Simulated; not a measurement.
# CH₆GaNO: single points with varied inputs

Aim: run CH₆GaNO under a spread of inputs, and see what each costs and gives.

Method: the settings change from run to run; program: unnamed code, Gaussian basis.

### 1 The molecule

The geometry comes from an earlier relaxation with PBE0-D4 in a triple-zeta def2 set; it is a stationary point, not always the lowest conformer.

SMILES `[CH3][Ga]([NH2])[OH]`, 10 atoms, charge 0, spin multiplicity 1.

Atoms are counted from 1 here; the program's logs count them from 0.

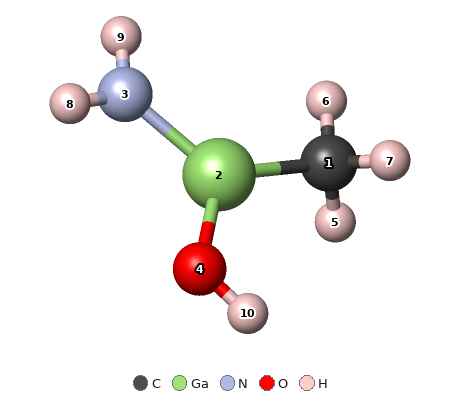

The geometry (carbon dark grey, gallium green, nitrogen light blue, oxygen red, hydrogen pink); atoms are numbered from 1 in the order of the file.

### 2 B2GP-PLYP/def2-mTZVP

Set apart from the defaults: coordinates scaled by 1.12.

Input file in.yaml:

```yaml
crystal:
  periodic: [false, false, false]
  atoms:
    - {symbol: C, position_ang: [-1.611019, 0.677883, -0.310969]}
    - {symbol: Ga, position_ang: [0.428052, -0.095640, -0.111145]}
    - {symbol: N, position_ang: [1.175063, -1.075353, 1.497232]}
    - {symbol: O, position_ang: [1.822343, 0.089867, -1.549229]}
    - {symbol: H, position_ang: [-2.165232, 0.175211, -1.278386]}
    - {symbol: H, position_ang: [-2.274957, 0.434785, 0.685271]}
    - {symbol: H, position_ang: [-1.592821, 1.889293, -0.478265]}
    - {symbol: H, position_ang: [2.235840, -1.450137, 1.542209]}
    - {symbol: H, position_ang: [0.596525, -1.305785, 2.433648]}
    - {symbol: H, position_ang: [1.479278, 0.602754, -2.427117]}
basis:
  gaussian: {orbitals: def2-mTZVP}
hamiltonian: {xc: {name: B2GP-PLYP}}
output: {forces: true}
```

On the command line:

```sh
$ dft run in.yaml --threads 4 --pin off --events-out ev --progress --plain --max-ram 10444MiB
```

Standard output (excerpt; [...] marks lines left out):

```text
Functional definition: B2GP-PLYP
  name "B2GP-PLYP"
  cite "Karton, Tarnopolsky, Lamère, Schatz & Martin, J. Phys. Chem. A 112, 12868 (2008) doi:10.1021/jp801805p"
  cite "Becke, Phys. Rev. A 38, 3098 (1988) doi:10.1103/PhysRevA.38.3098"
  cite "Lee, Yang & Parr, Phys. Rev. B 37, 785 (1988) doi:10.1103/PhysRevB.37.785"
[...]
1087 factors; integrals over basis functions are off by at most 1.2e-3 eV
[...]
mean field -57022.19301646 eV, -2095.5269423241 hartree, gradient 4.0e-6 eV, S^2 0.000000; 0 other end points of the search recorded, 0 dependent functions left out
12 core orbitals not correlated: weight in the atoms' cores, before any rotation towards them, 1.000 or more for the frozen orbitals, at most 0.000 for the correlated occupied ones
reference -57022.19315081 eV, -2095.5269472615 hartree; 17, 17 occupied and 87, 87 virtual orbitals, 1087 factors
second order -23.48352693 eV of doubles, -0.00000000 eV of singles
[...]
Total energy: -57030.64722050 eV, -2095.8376285923 hartree
Atom 0 at    -1.611019     0.677883    -0.310969 Å, force    -1.176584     0.455947    -0.129407 eV/Å
Atom 1 at     0.428052    -0.095640    -0.111145 Å, force     0.983450    -0.396649     0.148896 eV/Å
Atom 2 at     1.175063    -1.075353     1.497232 Å, force     0.400827    -0.405197     0.604142 eV/Å
Atom 3 at     1.822343     0.089867    -1.549229 Å, force    -2.876583     1.412098    -0.991147 eV/Å
Atom 4 at    -2.165232     0.175211    -1.278386 Å, force     1.525657     1.293193     2.560376 eV/Å
Atom 5 at    -2.274957     0.434785     0.685271 Å, force     1.809296     0.622017    -2.628541 eV/Å
Atom 6 at    -1.592821     1.889293    -0.478265 Å, force     0.018779    -3.216528     0.454666 eV/Å
Atom 7 at     2.235840    -1.450137     1.542209 Å, force    -3.591105     1.260458    -0.132553 eV/Å
Atom 8 at     0.596525    -1.305785     2.433648 Å, force     1.964373     0.774829    -3.161274 eV/Å
Atom 9 at     1.479278     0.602754    -2.427117 Å, force     0.941889    -1.800170     3.274842 eV/Å
Dipole moment:    -0.462128     0.098941     0.124083 e Å
```

It took 3.1 s on 4 threads of INTEL XEON PLATINUM 8581C at 2.10GHz, shared host.

Largest force 3.854 eV/Å, dipole 2.35 D.

### 3 CAM-B3LYP/def2-mTZVP

Options: density fitting with cc-pVTZ-jkfit, D3(BJ) dispersion, high accuracy.

Input file in.yaml:

```yaml
crystal:
  periodic: [false, false, false]
  atoms:
    - {symbol: C, position_ang: [-1.438410, 0.605253, -0.277651]}
    - {symbol: Ga, position_ang: [0.382189, -0.085393, -0.099236]}
    - {symbol: N, position_ang: [1.049164, -0.960136, 1.336814]}
    - {symbol: O, position_ang: [1.627092, 0.080238, -1.383240]}
    - {symbol: H, position_ang: [-1.933242, 0.156438, -1.141416]}
    - {symbol: H, position_ang: [-2.031211, 0.388201, 0.611849]}
    - {symbol: H, position_ang: [-1.422161, 1.686869, -0.427022]}
    - {symbol: H, position_ang: [1.996285, -1.294766, 1.376972]}
    - {symbol: H, position_ang: [0.532612, -1.165880, 2.172900]}
    - {symbol: H, position_ang: [1.320784, 0.538174, -2.167068]}
basis:
  gaussian: {orbitals: def2-mTZVP, fitting: {mean_field: cc-pVTZ-jkfit}}
hamiltonian: {xc: {name: CAM-B3LYP}, dispersion: d3bj}
accuracy: high
output: {forces: true}
```

The command is unchanged.

Standard output (excerpt; [...] marks lines left out):

```text
Functional definition: CAM-B3LYP
  name "CAM-B3LYP"
  cite "Yanai, Tew & Handy, Chem. Phys. Lett. 393, 51 (2004) doi:10.1016/j.cplett.2004.06.011"
  cite "Iikura, Tsuneda, Yanai & Hirao, J. Chem. Phys. 115, 3540 (2001) doi:10.1063/1.1383587"
  cite "Becke, Phys. Rev. A 38, 3098 (1988) doi:10.1103/PhysRevA.38.3098"
  cite "Lee, Yang & Parr, Phys. Rev. B 37, 785 (1988) doi:10.1103/PhysRevB.37.785"
  cite "Vosko, Wilk & Nusair, Can. J. Phys. 58, 1200 (1980) doi:10.1139/p80-159"
[...]
  # Exact exchange under (alpha + beta erf(omega r))/r, Becke's under what is left of 1/r.
[...]
624 factors; integrals over basis functions are off by at most 1.6e-1 eV
624 factors; integrals over basis functions are off by at most 6.8e-5 eV
[...]
mean field -57054.28839933 eV, -2096.7064258897 hartree, gradient 6.8e-8 eV, S^2 0.000000; 0 other end points of the search recorded, 0 dependent functions left out
[...]
Atom 0 at    -1.438410     0.605253    -0.277651 Å, force    -0.009380     0.008187    -0.009336 eV/Å
Atom 1 at     0.382189    -0.085393    -0.099236 Å, force     0.012552    -0.011192     0.014470 eV/Å
Atom 2 at     1.049164    -0.960136     1.336814 Å, force    -0.052215     0.060860    -0.095555 eV/Å
Atom 3 at     1.627092     0.080238    -1.383240 Å, force     0.012040    -0.088949     0.187542 eV/Å
Atom 4 at    -1.933242     0.156438    -1.141416 Å, force     0.003460     0.050915     0.072442 eV/Å
Atom 5 at    -2.031211     0.388201     0.611849 Å, force     0.010864     0.032880    -0.078479 eV/Å
Atom 6 at    -1.422161     1.686869    -0.427022 Å, force    -0.039789    -0.078490     0.011835 eV/Å
Atom 7 at     1.996285    -1.294766     1.376972 Å, force     0.125777    -0.050434     0.018429 eV/Å
Atom 8 at     0.532612    -1.165880     2.172900 Å, force    -0.056128    -0.039639     0.128796 eV/Å
Atom 9 at     1.320784     0.538174    -2.167068 Å, force    -0.007182     0.115861    -0.250144 eV/Å
Dipole moment:    -0.371704     0.073391     0.113767 e Å
```

It took 1.9 s on 4 threads of INTEL XEON PLATINUM 8581C at 2.10GHz, shared host.

Largest force 0.276 eV/Å, dipole 1.90 D.

### 4 LC-wPBE/pcseg-2

Edit in.yaml of step 3 so:

```diff
@@ -14,5 +14,4 @@
 basis:
-  gaussian: {orbitals: def2-mTZVP, fitting: {mean_field: cc-pVTZ-jkfit}}
-hamiltonian: {xc: {name: CAM-B3LYP}, dispersion: d3bj}
-accuracy: high
+  gaussian: {orbitals: pcseg-2}
+hamiltonian: {xc: {name: LC-wPBE}}
 output: {forces: true}
```

Launched as before.

Standard output (excerpt; [...] marks lines left out):

```text
Functional definition: LC-wPBE
  name "LC-wPBE"
  cite "Vydrov & Scuseria, J. Chem. Phys. 125, 234109 (2006) doi:10.1063/1.2409292"
  cite "Heyd & Scuseria, J. Chem. Phys. 120, 7274 (2004) doi:10.1063/1.1668634"
  cite "Ernzerhof & Perdew, J. Chem. Phys. 109, 3313 (1998) doi:10.1063/1.476928"
  cite "Perdew, Burke & Ernzerhof, Phys. Rev. Lett. 77, 3865 (1996) doi:10.1103/PhysRevLett.77.3865"
  parent pbe
[...]
1156 factors; their error is unknown
375 factors; integrals over basis functions are off by at most 4.3e-5 eV
[...]
mean field -57045.53783986 eV, -2096.3848487604 hartree, gradient 1.1e-5 eV, S^2 0.000000; 0 other end points of the search recorded, 0 dependent functions left out
[...]
reference -57045.53783987 eV, -2096.3848487607 hartree; 29, 29 occupied and 188, 188 virtual orbitals, 1156 factors
Total energy: -57045.53783987 eV, -2096.3848487607 hartree
Atom 0 at    -1.438410     0.605253    -0.277651 Å, force     0.234792    -0.079534     0.002696 eV/Å
Atom 1 at     0.382189    -0.085393    -0.099236 Å, force     0.022310    -0.040557     0.072532 eV/Å
Atom 2 at     1.049164    -0.960136     1.336814 Å, force    -0.081929     0.100533    -0.160422 eV/Å
Atom 3 at     1.627092     0.080238    -1.383240 Å, force    -0.291565     0.063788     0.074677 eV/Å
Atom 4 at    -1.933242     0.156438    -1.141416 Å, force     0.027671     0.037488     0.063453 eV/Å
Atom 5 at    -2.031211     0.388201     0.611849 Å, force     0.041771     0.017796    -0.067962 eV/Å
Atom 6 at    -1.422161     1.686869    -0.427022 Å, force    -0.010615    -0.077620     0.009747 eV/Å
Atom 7 at     1.996285    -1.294766     1.376972 Å, force    -0.052830     0.021706    -0.009128 eV/Å
Atom 8 at     0.532612    -1.165880     2.172900 Å, force     0.023313     0.012026    -0.044049 eV/Å
Atom 9 at     1.320784     0.538174    -2.167068 Å, force     0.087082    -0.055626     0.058456 eV/Å
Dipole moment:    -0.393232     0.091868     0.088656 e Å
```

Wall time 2.1 s (4 threads of INTEL XEON PLATINUM 8581C at 2.10GHz, shared host).

Largest force 0.308 eV/Å, dipole 1.99 D.

### 5 SPW92/STO-3G

Set apart from the defaults: multiplicity 3, restricted open-shell orbitals, a point charge of -1.00 e beside it.

Edit in.yaml of step 4 so:

```diff
@@ -14,4 +14,5 @@
 basis:
-  gaussian: {orbitals: pcseg-2}
-hamiltonian: {xc: {name: LC-wPBE}}
+  gaussian: {orbitals: STO-3G, point_charges: [{charge: -1.00, position_ang: [6.868, -0.668, 0.583]}]}
+magnetization: {spin_polarized: false, initial_magnetization: 2}
+hamiltonian: {xc: {name: SPW92}}
 output: {forces: true}
```

Same command.

Standard output (excerpt; [...] marks lines left out):

```text
Functional definition: SPW92
  name "SPW92"
  cite "Dirac, Proc. Camb. Phil. Soc. 26, 376 (1930) doi:10.1017/S0305004100016108"
  cite "Slater, Phys. Rev. 81, 385 (1951) doi:10.1103/PhysRev.81.385"
  cite "Perdew & Wang, Phys. Rev. B 45, 13244 (1992) doi:10.1103/PhysRevB.45.13244"
[...]
476 factors; integrals over basis functions are off by at most 9.0e-5 eV
[...]
mean field -56246.14617836 eV, -2067.0077470475 hartree, gradient 3.4e-6 eV, S^2 2.000000; 13 other end points of the search recorded, 0 dependent functions left out
[...]
reference -56246.14620396 eV, -2067.0077479885 hartree; 30, 28 occupied and 9, 11 virtual orbitals, 476 factors
Total energy: -56246.14620396 eV, -2067.0077479885 hartree
Atom 0 at    -1.438410     0.605253    -0.277651 Å, force     2.373453    -0.742081     0.007120 eV/Å
Atom 1 at     0.382189    -0.085393    -0.099236 Å, force     0.005568    -0.639721     1.110828 eV/Å
Atom 2 at     1.049164    -0.960136     1.336814 Å, force    -1.800363     2.659685    -4.629970 eV/Å
Atom 3 at     1.627092     0.080238    -1.383240 Å, force     0.802228    -2.332356     4.513722 eV/Å
Atom 4 at    -1.933242     0.156438    -1.141416 Å, force    -0.285507    -0.089402    -0.147884 eV/Å
Atom 5 at    -2.031211     0.388201     0.611849 Å, force    -0.180184    -0.054993     0.247825 eV/Å
Atom 6 at    -1.422161     1.686869    -0.427022 Å, force    -0.173893     0.295402     0.029324 eV/Å
Atom 7 at     1.996285    -1.294766     1.376972 Å, force     1.921699    -0.610077     0.109710 eV/Å
Atom 8 at     0.532612    -1.165880     2.172900 Å, force    -1.002346    -0.335005     1.544322 eV/Å
Atom 9 at     1.320784     0.538174    -2.167068 Å, force    -1.646858     1.867224    -2.809867 eV/Å
Dipole moment:     0.200124    -0.096722     0.113332 e Å
```

It took 1.9 s on 4 threads of INTEL XEON PLATINUM 8581C at 2.10GHz, shared host.

Largest force 5.635 eV/Å, dipole 1.20 D.

### 6 B3LYP/6-31G

Edit in.yaml of step 5 so:

```diff
@@ -14,5 +14,3 @@
 basis:
-  gaussian: {orbitals: STO-3G, point_charges: [{charge: -1.00, position_ang: [6.868, -0.668, 0.583]}]}
-magnetization: {spin_polarized: false, initial_magnetization: 2}
-hamiltonian: {xc: {name: SPW92}}
-output: {forces: true}
+  gaussian: {orbitals: 6-31G}
+hamiltonian: {xc: {name: B3LYP}}
```

Same command.

Standard output (excerpt; [...] marks lines left out):

```text
Functional definition: B3LYP
  name "B3LYP"
  cite "Stephens, Devlin, Chabalowski & Frisch, J. Phys. Chem. 98, 11623 (1994) doi:10.1021/j100096a001"
  cite "Becke, Phys. Rev. A 38, 3098 (1988) doi:10.1103/PhysRevA.38.3098"
  cite "Lee, Yang & Parr, Phys. Rev. B 37, 785 (1988) doi:10.1103/PhysRevB.37.785"
  cite "Vosko, Wilk & Nusair, Can. J. Phys. 58, 1200 (1980) doi:10.1139/p80-159"
[...]
783 factors; integrals over basis functions are off by at most 2.8e-4 eV
[...]
mean field -57042.68411688 eV, -2096.2799763753 hartree, gradient 2.3e-5 eV, S^2 0.000000; 0 other end points of the search recorded, 0 dependent functions left out
reference -57042.68438570 eV, -2096.2799862543 hartree; 29, 29 occupied and 39, 39 virtual orbitals, 783 factors
Total energy: -57042.68438570 eV, -2096.2799862543 hartree
```

Run time: 0.7 s. Hardware: 4 threads of INTEL XEON PLATINUM 8581C at 2.10GHz, shared host.

(Part 1 of 2 ends here.)

Hardware for the timed runs behind this: 4 threads of Intel Xeon Platinum 8581C. The machines were shared, and the program was a development build.
